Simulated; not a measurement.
**NaH (Fm-3m): refractive index against wavelength**

The refractive index of NaH (Fm-3m) below the direct gap (4.56 eV on the mesh) is read from one computed spectrum, n = √(Re ε).

Cell: a, b, c = 3.451, 3.451, 3.451 Å (primitive vectors), 2 atoms.

Method: PBE, independent particles, k-mesh 12×12×12 with interpolation inside its cells, Gaussian parameter 0.15 eV.

Launch of the response step: `dft run input.yaml --threads 4 --pin off --max-ram 8192MiB --backend cpu --events-out ev --progress --plain --runs-dir out`. The run took 2 s, on 4 threads of Arm Neoverse V1 (shared host).

```
wavelength (nm)  photon energy E (eV)       n
           1064                 1.165  1.8058
            850                 1.459  1.8212
            700                 1.771  1.8425
            633                 1.959  1.8581
            532                 2.331  1.8967
            450                 2.755  1.9569
            405                 3.061       ?
```

In the single-oscillator model n² − 1 = E₀E_d/(E₀² − E²), so 1/(n² − 1) = E₀/E_d − E²/(E₀E_d) is linear in E².

Working, on the rows shown:

| x = E² (eV²) | y = 1/(n² − 1) |
| --- | --- |
| 1.35784 | 0.442299 |
| 2.12762 | 0.431636 |
| 3.13716 | 0.41757 |
| 3.83641 | 0.407741 |
| 5.43137 | 0.38499 |
| 7.59115 | 0.353425 |

Means: x̄ = 3.9136, ȳ = 0.40628. Σ(x − x̄)(y − ȳ) = -0.3729, Σ(x − x̄)² = 26.16. Slope = -0.3729 / 26.16 = -0.01426; intercept = ȳ − slope · x̄ = 0.46207. Turned back into n, the line misses the rows shown by at most 0.00087.

**Question.** Fill in the last column of the withheld row.

**Answer.** At x = 9.3718 the line gives y = 0.32847, that is 2.0111. The run gave 2.0153, so the extrapolation is off by 0.0042, 2 % of the range in the table.

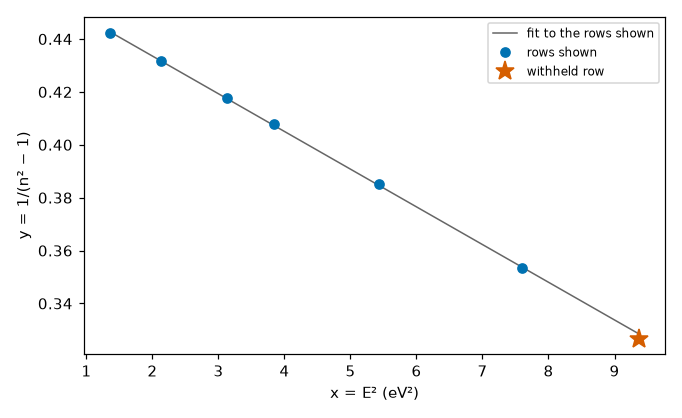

Refitted with all rows, the slope is -0.01442 and the intercept 0.46258. These give E₀ = √(intercept/−slope) = 5.66 eV and E_d = E₀/intercept = 12.2 eV; E₀ is 1.2 times the direct gap. The electronic limit at long wavelengths, without lattice vibrations, is n = √(1 + 1/intercept) = 1.778. Excitons are left out and so are local fields; PBE gaps are as a rule too small.

[Logs are printed without paths, hosts, clocks, repeated set-up lines and the standing remarks that a program may print on its own settings, such as how far it seeks lower states.]
